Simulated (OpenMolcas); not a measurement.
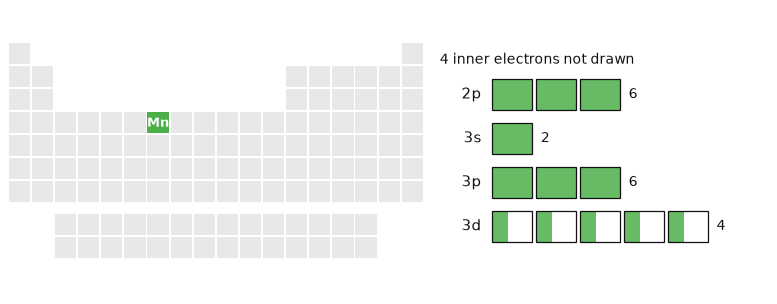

Left, the place of manganese in the periodic table; right, the outer shells of the leading configuration of the lowest level: a box for each of the 2l + 1 orbitals, shaded by the share of the shell that is filled, with the electron count at the right.

**Multiconfigurational calculation for Mn³⁺ (part 1 of 2)**

- system: Mn³⁺, among 6 point charges of −2 e at 1.79 Å, tetragonal octahedron (D4h), axial distortion 0.87, whose field is part of the energies.
- method: state-averaged CASSCF, active space 4 electrons in the shell 3d, basis ANO-RCC-VTZP, DKH2 scalar Hamiltonian, spin-orbit coupling by RASSI with atomic mean-field integrals (OpenMolcas)

### Input
```
&GATEWAY
Coord
1

Mn 0.0 0.0 0.0
Basis=ANO-RCC-VTZP
Group=XYZ
NoMove
AngMom=0.0 0.0 0.0
AMFI
XField
3 Angstrom 0
1.790000 0.000000 0.000000 -2.000000
0.000000 1.790000 0.000000 -2.000000
0.000000 0.000000 1.557300 -2.000000
&SEWARD
&RASSCF
FileOrb=start.orb
Symmetry=1
Spin=5
nActEl=4 0 0
Inactive=3 6
Ras2=5 0
CIRoot=5 5 1
SDav=5
CIMx=300
Iter=120 100
PrWF=0.3
OrbListing=Nothing
MaxOrb=0
SupSym
1
15 4 5 6 7 8 12 13 14 15 16 17 18 19 20 21
0
>>> COPY $Project.JobIph JOB001
&RASSCF
FileOrb=start.orb
Symmetry=1
Spin=3
nActEl=4 0 0
Inactive=3 6
Ras2=5 0
CIRoot=45 45 1
SDav=45
CIMx=300
Iter=120 100
PrWF=0.3
OrbListing=Nothing
MaxOrb=0
SupSym
1
15 4 5 6 7 8 12 13 14 15 16 17 18 19 20 21
0
>>> COPY $Project.JobIph JOB002
&RASSCF
FileOrb=start.orb
Symmetry=1
Spin=1
nActEl=4 0 0
Inactive=3 6
Ras2=5 0
CIRoot=50 50 1
SDav=50
CIMx=300
Iter=120 100
PrWF=0.3
OrbListing=Nothing
MaxOrb=0
SupSym
1
15 4 5 6 7 8 12 13 14 15 16 17 18 19 20 21
0
LevShft=1.5
>>> COPY $Project.JobIph JOB003
&RASSI
NrOfJobIphs=3 5 45 50
1 2 3 4 5
1 2 3 4 5 6 7 8 9 10 11 12 13 14 15 16 17 18 19 20 21 22 23 24 25 26 27
28 29 30 31 32 33 34 35 36 37 38 39 40 41 42 43 44 45
1 2 3 4 5 6 7 8 9 10 11 12 13 14 15 16 17 18 19 20 21 22 23 24 25 26 27
28 29 30 31 32 33 34 35 36 37 38 39 40 41 42 43 44 45 46 47 48 49 50
IphNames
JOB001
JOB002
JOB003
EJob
SpinOrbit
DIPRint=1.0
SOCoupling=1000.0
Subsets=2
Property=9
'ANGMOM' 1 'ANGMOM' 2 'ANGMOM' 3 'MLTPL  1' 1 'MLTPL  1' 2 'MLTPL  1' 3
'AMFI' 1 'AMFI' 2 'AMFI' 3
SOProperty=3
'ANGMOM' 1 'ANGMOM' 2 'ANGMOM' 3
```

The file start.orb holds starting orbitals from an earlier step. A driver script formed the levels outside the program, from RASSI's spin-orbit matrix and the active-space energies, averaged over the components of each term or state.

Run as:
```bash
OMP_NUM_THREADS=1 MOLCAS_MEM=1689 MOLCAS_PROJECT=a pymolcas a.inp > a.log  # once for each step of the input, in one work folder
```

### Log (extracts)
```
--- SEWARD ---
Basis set label: MN.ANO-RCC...6S5P3D2F1G.

      Electronic valence basis set:
      ------------------
      Associated Effective Charge  25.000000 au
      Associated Actual Charge     25.000000 au
      Nuclear Model: Point charge

      Shell  nPrim  nBasis  Cartesian Spherical Contaminant
         s      21       6        X
         p      15       5        X
         d      10       3                 X
         f       6       2                 X
         g       4       1                 X
                  Relativistic Douglas-Kroll-Hess integrals:
                    - DKH order of Hamiltonian: 2
                    - DKH order of Properties : 0
                  Atomic mean-field integrals
--- RASSCF ---
Wave function specifications:
      -----------------------------

      Number of closed shell electrons          18
      Number of electrons in active shells       4
      Max number of holes in RAS1 space          0
      Max nr of electrons in RAS3 space          0
      Number of inactive orbitals                9
      Number of active orbitals                  5
      Number of secondary orbitals              45
      Spin quantum number                      2.0
      State symmetry                             1
Orbital specifications:
      -----------------------

      Symmetry species                           1   2
                                                ag  au
      Frozen orbitals                            0   0
      Inactive orbitals                          3   6
      Active orbitals                            5   0
      RAS1 orbitals                              0   0
      RAS2 orbitals                              5   0
      RAS3 orbitals                              0   0
      Secondary orbitals                        22  23
      Deleted orbitals                           0   0
      Number of basis functions                 30  29
      Number of CSFs                             5
      Number of root(s) required                 5
      Iter CI   SX   CI       RASSCF       Energy    max ROT     max BLB   max BLB  Level Ln srch  Step   QN
          iter iter root      energy       change     param      element    value   shift minimum  type update
 Nr of preliminary CI iterations:   1
      Total energies have been shifted. Add                -1000.00 au
        1   1   15    0  -166.42363348    0.00E+00   2.25E-01*   6  12 2 -3.63E-01*  0.00   0.00    SX    NO
        2   1   20    0  -166.56429932   -1.41E-01*  2.19E-01*   4  10 2  2.25E-01*  0.00   0.00    SX    NO
        3   1   15    0  -166.52714022    3.72E-02*  2.43E-01*   6  12 2 -1.66E-01*  0.00   0.00    SX    NO
        4   1   19    0  -166.57360620   -4.65E-02* -3.00E-01*   5  11 2  1.44E-01*  0.00   0.00    SX    NO
        5   1   14    0  -166.48273724    9.09E-02* -9.21E-02    5  11 2 -1.71E-01*  0.00   0.31    LS   YES
        6   1   15    0  -166.55890194   -7.62E-02* -1.30E-01*   7  15 1  7.17E-02*  0.00   2.25    QN   YES
        7   1   16    0  -166.59413950   -3.52E-02* -1.53E-02    6  12 2 -1.26E-02*  0.00   1.05    QN   YES
        8   1   16    0  -166.59437179   -2.32E-04*  9.43E-03    4  10 2  4.77E-03*  0.00   0.69    QN   YES
        9   1   14    0  -166.59443199   -6.02E-05*  3.77E-03    5  11 2  2.75E-03*  0.00   0.67    QN   YES
       10   1   15    0  -166.59445844   -2.64E-05* -2.10E-03    4  10 2 -9.45E-04*  0.00   0.90    QN   YES
       11   1   13    0  -166.59445924   -8.00E-07*  1.19E-03    4  17 1 -4.56E-04*  0.00   0.61    QN   YES
       12   1   14    0  -166.59445986   -6.23E-07* -2.75E-04    6  12 2  3.15E-04*  0.00   0.72    QN   YES
       13   1   12    0  -166.59446002   -1.64E-07*  6.77E-05    4  10 2 -7.21E-05   0.00   0.86    QN   YES
       14   1    8    0  -166.59446003   -8.41E-09  -1.83E-05    6  19 1  8.07E-06   0.00   0.89    QN   YES
      Convergence after 14 iterations
       15   1    8    0  -166.59446003   -2.48E-10  -1.83E-05    6  14 1 -4.28E-06   0.00   0.89    QN   YES
      Natural orbitals and occupation numbers for root  1
      sym 1:   1.000000   1.000000   0.000000   1.000000   1.000000
      Natural orbitals and occupation numbers for root  2
      sym 1:   1.000000   1.000000   0.000000   1.000000   1.000000
      Natural orbitals and occupation numbers for root  3
      sym 1:   1.000000   0.000000   1.000000   1.000000   1.000000
::    RASSCF root number  1 Total energy:  -1166.63564935
::    RASSCF root number  2 Total energy:  -1166.59338492
::    RASSCF root number  3 Total energy:  -1166.58857850
::    RASSCF root number  4 Total energy:  -1166.58857850
::    RASSCF root number  5 Total energy:  -1166.56610889
--- RASSCF ---
Wave function specifications:
      -----------------------------

      Number of closed shell electrons          18
      Number of electrons in active shells       4
      Max number of holes in RAS1 space          0
      Max nr of electrons in RAS3 space          0
      Number of inactive orbitals                9
      Number of active orbitals                  5
      Number of secondary orbitals              45
      Spin quantum number                      1.0
      State symmetry                             1
Orbital specifications:
      -----------------------

      Symmetry species                           1   2
                                                ag  au
      Frozen orbitals                            0   0
      Inactive orbitals                          3   6
      Active orbitals                            5   0
      RAS1 orbitals                              0   0
      RAS2 orbitals                              5   0
      RAS3 orbitals                              0   0
      Secondary orbitals                        22  23
      Deleted orbitals                           0   0
      Number of basis functions                 30  29
      Number of CSFs                            45
      Number of root(s) required                45
      Iter CI   SX   CI       RASSCF       Energy    max ROT     max BLB   max BLB  Level Ln srch  Step   QN
          iter iter root      energy       change     param      element    value   shift minimum  type update
 Nr of preliminary CI iterations:   1
      Total energies have been shifted. Add                -1000.00 au
        1   1   16    0  -166.43191775    0.00E+00  -6.41E-02    4  12 1 -1.74E-02*  0.00   0.00    SX    NO
        2   1   17    0  -166.43000739    1.91E-03* -9.22E-02    5  10 2 -3.27E-02*  0.00   0.00    SX    NO
        3   1   20    0  -166.42808202    1.93E-03*  1.57E-01*   4  11 2  3.65E-02*  0.00   0.00    SX    NO
        4   1   16    0  -166.41068890    1.74E-02* -1.85E-01*   4  11 2 -6.80E-02*  0.00   0.00    SX    NO
        5   1   22    0  -166.41950499   -8.82E-03* -1.22E-01*   4  11 2  8.21E-02*  0.00   0.54    SX   YES
        6   1   17    0  -166.43054658   -1.10E-02* -1.56E-02    4  12 1  1.71E-02*  0.00   0.71    QN   YES
        7   1   17    0  -166.43229328   -1.75E-03*  2.78E-02    4  12 1  1.41E-02*  0.00   1.98    QN   YES
        8   1   14    0  -166.43338069   -1.09E-03*  3.29E-03    4  12 1 -1.14E-03*  0.00   0.91    QN   YES
        9   1   13    0  -166.43339238   -1.17E-05*  6.42E-04    7  20 1  2.24E-04*  0.00   0.81    QN   YES
       10   1    9    0  -166.43339312   -7.41E-07* -1.67E-04    5  10 2 -4.00E-05   0.00   1.03    QN   YES
       11   1    9    0  -166.43339312    7.17E-10  -6.39E-05    4  17 1 -3.27E-05   0.00   0.48    QN   YES
      Convergence after 11 iterations
       12   1    9    0  -166.43339313   -5.66E-09  -6.39E-05    4  17 1 -9.78E-06   0.00   0.48    QN   YES
      Natural orbitals and occupation numbers for root  1
      sym 1:   1.879292   0.072616   0.048310   0.999891   0.999891
      Natural orbitals and occupation numbers for root  2
      sym 1:   1.050508   0.024104   0.367031   0.946549   1.611808
      Natural orbitals and occupation numbers for root  3
      sym 1:   1.050508   0.367031   0.024104   1.611808   0.946549
::    RASSCF root number  1 Total energy:  -1166.54391777
::    RASSCF root number  2 Total energy:  -1166.52942765
::    RASSCF root number  3 Total energy:  -1166.52942764
::    RASSCF root number  4 Total energy:  -1166.52294670
::    RASSCF root number  5 Total energy:  -1166.51090158
::    RASSCF root number  6 Total energy:  -1166.50942562
::    RASSCF root number  7 Total energy:  -1166.50890111
::    RASSCF root number  8 Total energy:  -1166.50890111
::    RASSCF root number  9 Total energy:  -1166.49911674
::    RASSCF root number 10 Total energy:  -1166.49704589
::    RASSCF root number 11 Total energy:  -1166.49704589
::    RASSCF root number 12 Total energy:  -1166.49400179
::    RASSCF root number 13 Total energy:  -1166.48851542
::    RASSCF root number 14 Total energy:  -1166.48159332
::    RASSCF root number 15 Total energy:  -1166.48159331
::    RASSCF root number 16 Total energy:  -1166.47929200
::    RASSCF root number 17 Total energy:  -1166.47340724
::    RASSCF root number 18 Total energy:  -1166.47340724
::    RASSCF root number 19 Total energy:  -1166.46292814
::    RASSCF root number 20 Total energy:  -1166.46263367
::    RASSCF root number 21 Total energy:  -1166.46263367
::    RASSCF root number 22 Total energy:  -1166.46086093
::    RASSCF root number 23 Total energy:  -1166.45773308
::    RASSCF root number 24 Total energy:  -1166.45624609
::    RASSCF root number 25 Total energy:  -1166.44832773
::    RASSCF root number 26 Total energy:  -1166.44832773
::    RASSCF root number 27 Total energy:  -1166.44227479
::    RASSCF root number 28 Total energy:  -1166.43072027
::    RASSCF root number 29 Total energy:  -1166.43071089
::    RASSCF root number 30 Total energy:  -1166.43071089
--- RASSCF ---
Wave function specifications:
      -----------------------------

      Number of closed shell electrons          18
      Number of electrons in active shells       4
      Max number of holes in RAS1 space          0
      Max nr of electrons in RAS3 space          0
      Number of inactive orbitals                9
      Number of active orbitals                  5
      Number of secondary orbitals              45
      Spin quantum number                      0.0
      State symmetry                             1
Orbital specifications:
      -----------------------

      Symmetry species                           1   2
                                                ag  au
      Frozen orbitals                            0   0
      Inactive orbitals                          3   6
      Active orbitals                            5   0
      RAS1 orbitals                              0   0
      RAS2 orbitals                              5   0
      RAS3 orbitals                              0   0
      Secondary orbitals                        22  23
      Deleted orbitals                           0   0
      Number of basis functions                 30  29
      Number of CSFs                            50
      Number of root(s) required                50
      Iter CI   SX   CI       RASSCF       Energy    max ROT     max BLB   max BLB  Level Ln srch  Step   QN
          iter iter root      energy       change     param      element    value   shift minimum  type update
 Nr of preliminary CI iterations:   1
      Total energies have been shifted. Add                -1000.00 au
        1   1    9    0  -166.35362513    0.00E+00   9.60E-03    8  13 1  8.94E-03*  0.51   0.00    SX    NO
        2   1   10    0  -166.35397898   -3.54E-04*  2.06E-03    5  10 2 -7.96E-03*  0.50   0.00    SX    NO
        3   1    9    0  -166.35402362   -4.46E-05*  1.44E-03    8  13 1  1.22E-03*  0.51   0.00    SX    NO
        4   1    9    0  -166.35402988   -6.26E-06*  3.41E-04    5  10 2 -9.90E-04*  0.50   0.00    SX    NO
        5   1    7    0  -166.35403080   -9.20E-07*  3.19E-04    8  13 1  1.83E-04*  0.50   1.16    QN   YES
        6   1    6    0  -166.35403096   -1.64E-07* -1.94E-05    3  11 1 -1.91E-05   0.50   1.04    QN   YES
        7   1    5    0  -166.35403096   -8.97E-10   5.35E-06    3  11 1 -3.57E-06   0.50   1.27    QN   YES
      Convergence after  7 iterations
        8   1    5    0  -166.35403096   -8.78E-11   5.35E-06    4  12 1  1.19E-06   0.50   1.27    QN   YES
      Natural orbitals and occupation numbers for root  1
      sym 1:   1.700645   0.249815   0.056358   0.996591   0.996591
      Natural orbitals and occupation numbers for root  2
      sym 1:   1.550240   0.030758   0.421686   0.998658   0.998658
      Natural orbitals and occupation numbers for root  3
      sym 1:   1.193030   0.233271   0.038976   1.731060   0.803663
::    RASSCF root number  1 Total energy:  -1166.49135996
::    RASSCF root number  2 Total energy:  -1166.48866872
::    RASSCF root number  3 Total energy:  -1166.47612089
::    RASSCF root number  4 Total energy:  -1166.47612089
::    RASSCF root number  5 Total energy:  -1166.47084009
::    RASSCF root number  6 Total energy:  -1166.46606714
::    RASSCF root number  7 Total energy:  -1166.46248686
::    RASSCF root number  8 Total energy:  -1166.45609590
::    RASSCF root number  9 Total energy:  -1166.45059738
::    RASSCF root number 10 Total energy:  -1166.45059738
::    RASSCF root number 11 Total energy:  -1166.44746337
::    RASSCF root number 12 Total energy:  -1166.44746337
::    RASSCF root number 13 Total energy:  -1166.44508425
::    RASSCF root number 14 Total energy:  -1166.43090214
::    RASSCF root number 15 Total energy:  -1166.42470956
::    RASSCF root number 16 Total energy:  -1166.42388963
::    RASSCF root number 17 Total energy:  -1166.42388963
::    RASSCF root number 18 Total energy:  -1166.42049346
::    RASSCF root number 19 Total energy:  -1166.41827510
::    RASSCF root number 20 Total energy:  -1166.40232898
::    RASSCF root number 21 Total energy:  -1166.39896342
::    RASSCF root number 22 Total energy:  -1166.39896342
::    RASSCF root number 23 Total energy:  -1166.38754397
::    RASSCF root number 24 Total energy:  -1166.38754397
::    RASSCF root number 25 Total energy:  -1166.38508338
::    RASSCF root number 26 Total energy:  -1166.38398398
::    RASSCF root number 27 Total energy:  -1166.38156213
::    RASSCF root number 28 Total energy:  -1166.37288211
::    RASSCF root number 29 Total energy:  -1166.37288211
::    RASSCF root number 30 Total energy:  -1166.36015792
```

(Continued in part 2.) Outcome of the run: converged.

Time and hardware: the OpenMolcas run behind this needed 63 s (wall time) on one thread of Arm Neoverse V1. The host was shared with other jobs.
